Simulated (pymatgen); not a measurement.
# Two forms of CaB₂H₄O₆ told apart by their powder lines

CaB₂H₄O₆ is shown here in two structures: monoclinic C2/c with a = 10.026 Å, b = 9.558 Å, c = 4.440 Å and β = 91.3°, and monoclinic P2₁/c with a = 6.927 Å, b = 12.331 Å, c = 11.234 Å and β = 119.8°. Both are simulations from the crystal structure: Cu Kα₁ radiation (1.5406 Å), from 1° to 30°, kinematic theory, the atoms at rest. Lines under 2 % of the strongest are left out.

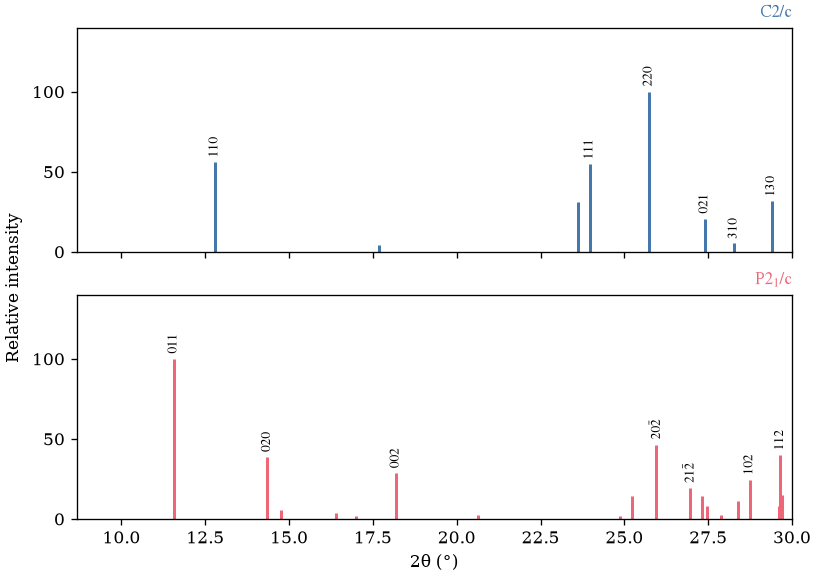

A line at 12.79° (56 %) points to C2/c: P2₁/c has none within 0.6° of it. A line at 11.56° (100 %) points to P2₁/c: C2/c has none within 0.6° of it. The C2/c form takes 8.2 Å³ an atom, the P2₁/c form 8.0 Å³. The simulation doesn't tell which of the two is stable.

What the underlying runs cost (pymatgen, X-ray powder pattern, CaB2H4O6): 2 runs, 2.2 s each, on 1 thread of Arm Neoverse N1, shared host.
